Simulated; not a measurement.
## Run report: AlCo, single-point calculation

The run: single-point calculation of AlCo (4 atoms in the cell). Method and program: DFT PBEsol, scalar-relativistic, plane waves, PAW, no spin polarisation.

The structure derives from a Materials Project entry. It belongs to a series of runs on one base structure; here: mode 8 (339.9 1/cm) frozen in, largest displacement +0.050 A. Figures and captions count atoms from 1; the log counts them from 0 in places.

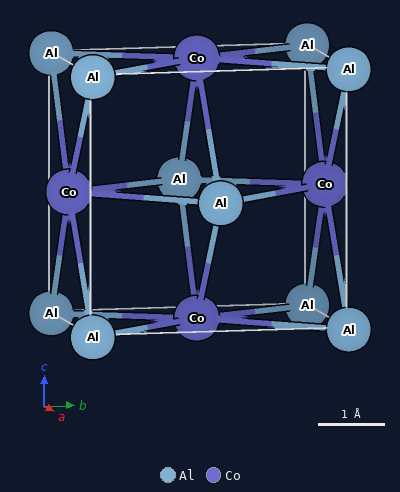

**Figure 1.** The structure (ball-and-stick view of the cell of the calculation, seen slightly off an axis). An atom can appear more than once, as a periodic image. Near neighbours in the periodic cell (some may lie outside the picture): Al has 8 Co at 2.40 to 2.49 Å; Co has 8 Al at 2.40 to 2.49 Å.

**Input file**
```yaml
crystal:
  lattice:
    - [-2.822585536, 0.0, 0.0]
    - [0.0, 2.822585536, 2.822585536]
    - [0.0, 2.822585536, -2.822585536]
  atoms:
    - { symbol: Al, position: [0.0, 0.0088571275, -0.0088571275] }
    - { symbol: Al, position: [0.0, 0.5088571275, 0.4911428725] }
    - { symbol: Co, position: [0.5, 0.4959449181, 0.0040550819] }
    - { symbol: Co, position: [0.5, -0.0040550819, 0.5040550819] }
basis:
  ecutwfc: 420
kpoints:
  mp_grid: { grid: [22, 16, 16] }
hamiltonian:
  xc: pbesol
scf:
  occupations: { method: gaussian, width: 0.15 }
output:
  forces: true
  stress: true
  eigenvalues: true
  write_density: true
  write_potential: true
  elf: true
  volumetric_format: npy
```

Launched with:
```bash
dft run input.yaml --threads 2 --pin off --max-ram 5120MiB --backend cpu --events-out ev --progress --plain --runs-dir out
```

**Output**
```
Engine: dft, x86_64-unknown-linux-gnu
Pseudopotentials: kind: paw
Pseudopotential: Al, paw, valence charge 3, recommended cutoff 420 eV (normal), Al.paw
Pseudopotential: Co, paw, valence charge 17, recommended cutoff 420 eV (normal), Co.paw
Functional definition: PBEsol
  exchange = pbesol_x
  correlation = pbesol_c
Crystal: 4 atoms, lattice volume = 44.975 Å³
Basis set: ecut = 420 eV, 889 PW (Γ), exchange–correlation on 40×54×54 points (8 copies of the dense FFT grid, shifted against one another)
Bands: 24, of which v1, the nominal top of the filled ones, is band 20 counted from 1 (19 counted from 0)
Symmetry: 8 space group operations
Space group: P4mm (ITA 99), of the structure as read, at distance tolerance 3.6e-5 Å
k-points: 876 of 5632 (time reversal used)
Non-local potential: Al, projectors of the file, l = 0: 2, l = 1: 2, l = 2: 1
Non-local potential: Co, projectors of the file, l = 0: 3, l = 1: 2, l = 2: 3, l = 3: 1
PAW form: soft (Blöchl's): semilocal exchange-correlation on the pseudo side does not see the compensation charge
PAW frozen core: Al, regenerated for the run's functional, and the local potential with it (the file was generated under x = pbe(κ = 0.804, μ = 0.2195149727645171), c = pbe(β = 0.06672455060314922))
PAW frozen core: Co, regenerated for the run's functional, and the local potential with it (the file was generated under x = pbe(κ = 0.804, μ = 0.2195149727645171), c = pbe(β = 0.06672455060314922))
PAW one-centre angular grid: Al, 110 points (default); XC on 64 Gauss nodes
PAW one-centre angular grid: Co, 590 points (default); XC on 64 Gauss nodes
Initial density: superposition of atomic densities (neutral atoms: chi_scale 0, normalization atom), corrected by the library's trained network
Initial wavefunctions: pseudopotential atomic-orbital guess
Functional: x = pbesol(κ = 0.804, μ = 0.12345679012345678), c = pbesol(β = 0.046)
SCF iter   1: F=—  HF=-11237.538758 eV  |F-HF|=—  |Δ(HF+E_count)|=         —  Δρ=2.73e-2  dr2=2.05e-1  ethr=1.77e-3  ⟨swp⟩=5.3  Hψ=90639  notcnv=0
preconditioner: auto → Kerker (q_TF=auto, 2.676 Å⁻¹)  [metal: Δε(μ)=0.010 eV  Ē_g=5.803 eV  σ=0.150 eV  W_gap=0.04  n_scr=10 (ndim 8)  ℏωp=27.1 eV  f_vac=0.000  D(μ)=1.51/eV (n_scr^D=10)]
SCF iter   2: F=—  HF=-11237.515581 eV  |F-HF|=—  |Δ(HF+E_count)|=   2.32e-2  Δρ=5.92e-3  dr2=1.19e-2  ethr=5.14e-4  ⟨swp⟩=2.0  Hψ=30753  notcnv=0  defer=1
SCF iter   3: F=—  HF=-11237.514216 eV  |F-HF|=—  |Δ(HF+E_count)|=   1.37e-3  Δρ=1.36e-3  dr2=8.67e-4  ethr=2.98e-5  ⟨swp⟩=1.1  Hψ=21286  notcnv=0  defer=1
SCF iter   4: F=—  HF=-11237.514049 eV  |F-HF|=—  |Δ(HF+E_count)|=   1.67e-4  Δρ=3.87e-4  dr2=2.80e-5  ethr=2.17e-6  ⟨swp⟩=2.0  Hψ=29370  notcnv=0  defer=1
SCF iter   5: F=—  HF=-11237.514057 eV  |F-HF|=—  |Δ(HF+E_count)|=   7.81e-6  Δρ=7.41e-5  dr2=3.40e-6  ethr=6.99e-8  ⟨swp⟩=2.9  Hψ=34027  notcnv=0  defer=1
SCF iter   6: F=—  HF=-11237.514056 eV  |F-HF|=—  |Δ(HF+E_count)|=   1.21e-6  Δρ=3.75e-5  dr2=5.38e-7  ethr=8.51e-9  ⟨swp⟩=2.3  Hψ=25108  notcnv=0  defer=1
SCF iter   7: F=-11237.514055 eV  HF=-11237.514055 eV  |F-HF|=2.42e-9  |Δ(HF+E_count)|=   1.14e-7  Δρ=4.18e-6  dr2=5.86e-9  ethr=2.50e-10  ⟨swp⟩=8.0  Hψ=123820  notcnv=0
SCF 1 converged in 7 iterations: F = -11237.514055 eV  dr2 = 5.86e-9
  greatest PAW one-centre occupation: 1.001 electrons in one spin orbital (limit 2), on the Co atom at site 3 (counted from 0), in its partial waves of l = 1
```

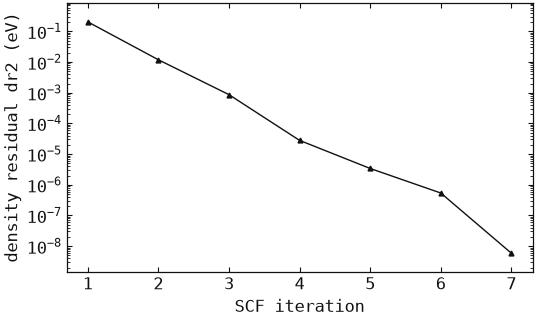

**Figure 2.** Convergence of the self-consistent field: density residual dr2 against the SCF iteration. The residual falls at every step.

```
SCF converged after 7 iterations
Free energy (F): -11237.514055 eV
Harris-Foulkes:  -11237.514055 eV  (|F-HF|=2.42e-9)
Internal energy: -11237.496808 eV  (E = F + TS)
E sigma→0 (E₀):  -11237.505432 eV
Entropy (-TS):   -0.017247 eV (-4.312 meV/atom)
Fermi energy:    14.843325 eV
--- Per-component energies (eV) ---
  E_band       = -552.745811
  E_kinetic    = 970.058099
  E_local      = -7276.289961  (includes V_loc(G=0)·N_el)
  E_nonlocal   = 937.088226
  E_hartree    = 3141.484736
  E_xc         = -399.428635
  E_vxc        = -474.018162  (∫ρ·V_xc dr)
  E_paw        = -3880.793132  (= ΣΔE_a)
  E_vpaw       = -992.547448  (= ΣTr[D̂ρ^β])
  E_aug_tail   = 0.000173  (compensation charges beyond the density's cutoff)
  E_ewald      = -4730.031431
  E_core_change = 0.415117  (= ΣΔE_core)
  E_smearing   = -0.017247  (= −TS)
  E_closure    = 0.000000  (closes the sum)
  Σ components = -11237.514055   (vs F -11237.514055, Δ=0.00e0)
--- Forces (eV/Å), atoms counted from 1 ---
  atom   1  Al     0.00000000    -0.00000000    -0.57297320
  atom   2  Al     0.00000000    -0.00000000    -0.57297320
  atom   3  Co    -0.00000000     0.00000000     0.57297416
  atom   4  Co     0.00000000     0.00000000     0.57297416
  max |Σ_I F_I| component: 1.92e-6 eV/Å
--- Stress (GPa, compression-positive) ---
        0.588495       0.000000      -0.000000
        0.000000       0.584664       0.000000
        0.000000       0.000000       0.246971
  P = ⅓ Tr σ = 0.4734 GPa (4.734 kbar)
--- Band table (eV; the first three rows and the last of 876) ---
  k-point 0: bands = ["-79.6174", "-79.6102", "-43.0936", "-43.0902", "-43.0500", "-43.0497", "-43.0466", "-43.0419", "3.5680", "9.4740", "11.5970", "11.7182", "11.7253", "12.1040", "12.1408", "13.2924", "13.3015", "14.0009", "14.0073", "14.0075", "14.5991", "17.3262", "18.5394", "20.9357"]
  k-point 1: bands = ["-79.6173", "-79.6103", "-43.0932", "-43.0898", "-43.0504", "-43.0497", "-43.0470", "-43.0420", "3.6059", "9.4268", "11.3652", "11.7226", "11.7294", "12.0979", "12.3183", "13.2968", "13.3069", "13.9856", "13.9895", "13.9995", "14.6341", "17.4278", "18.6143", "20.6667"]
  k-point 2: bands = ["-79.6171", "-79.6105", "-43.0920", "-43.0886", "-43.0517", "-43.0495", "-43.0483", "-43.0422", "3.7193", "9.2457", "11.0445", "11.7273", "11.7489", "12.0737", "12.5493", "13.3077", "13.3254", "13.9202", "13.9541", "13.9787", "14.7376", "17.6499", "18.8947", "20.1061"]
  k-point 875: bands = ["-79.6102", "-79.6102", "-43.0936", "-43.0934", "-43.0934", "-43.0902", "-43.0422", "-43.0388", "9.4677", "9.4741", "11.5968", "11.6412", "12.0933", "12.0934", "12.1041", "12.1406", "13.2924", "13.3013", "13.3158", "13.3160", "14.5970", "14.5993", "17.3189", "17.3261"]
```

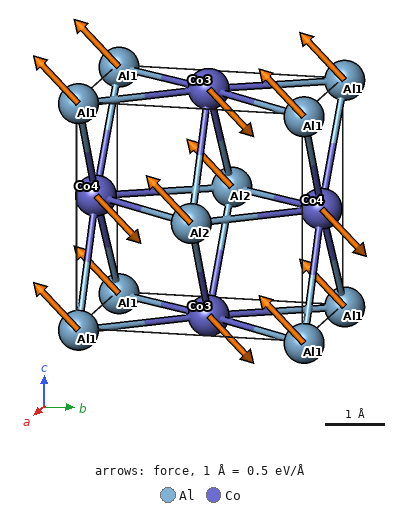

**Figure 3.** Forces on the atoms as orange arrows (ball-and-stick view of the cell of the calculation, seen slightly off an axis; atoms are numbered from 1 in the order of the input). The largest act on Co3, Co4 (0.57 eV/Å); Al1, Al2 (0.57 eV/Å). The geometry is not a stationary point of this energy.

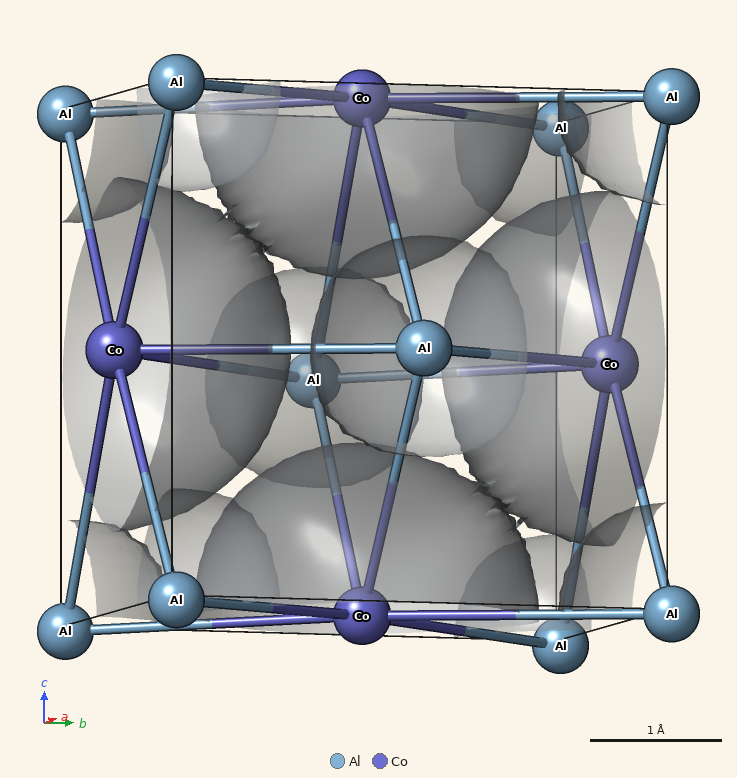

**Figure 4.** Isosurface of the electron localisation function at 0.4 (grey), seen at an oblique angle. Core shells and regions of very low density are left out. Sticks mark near contacts. The outline is the calculation cell. Profiles from the grid: Al–Co (2.40 Å): the ELF is about 0.40 at the midpoint, as expected for metallic bonding. Al–Co (2.49 Å): the ELF is about 0.40 at the midpoint (metallic bonding. Core electrons are frozen (PAW), so the fields are smoothed inside the atomic spheres.

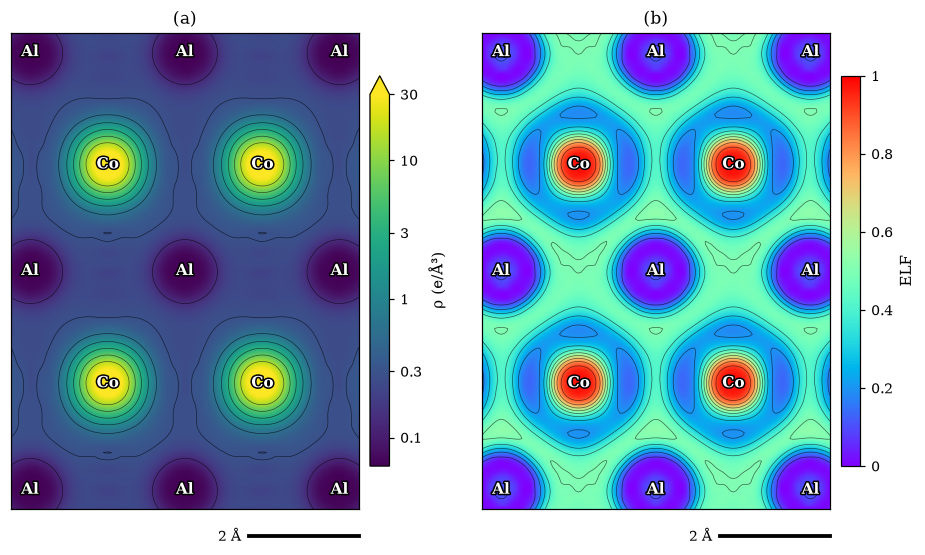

**Figure 5.** (a) valence charge density (pseudo); (b) ELF on the (001) plane of the calculation cell. Al–Co (2.40 Å): ρ at the midpoint is about 0.35 e/Å³; the ELF is about 0.40 at the midpoint (metallic bonding. Al–Co (2.49 Å): the density is about 0.31 e/Å³ at the midpoint; the ELF is about 0.40 at the midpoint, as expected for nearly free electrons, as in a simple metal. Away from the nuclei the density in this plane falls to 0.21 e/Å³ at its lowest. The strong features right at Co lie inside the PAW spheres (semicore, d or f shells) and say nothing about bonding.

**Results in brief**

- outcome: converged
- space group (tolerance 0.01 Å): P4mm (99)
- electrons treated: 40
- free energy: −11237.5141 eV
- Fermi energy: 14.843 eV
- gap on the k-point mesh: none (metallic)
- pressure: 0.47 GPa
- largest force (length of the vector): 0.573 eV/Å
- hardware: 2 threads of Intel Xeon @ 2.50GHz (Skylake/Cascade Lake), 192 GiB of memory available, shared host
- wall time: 71 s (CPU time 2.3 min)
- peak memory: 1.1 GiB

The run has no spin polarisation, so a magnetic state may lie lower.
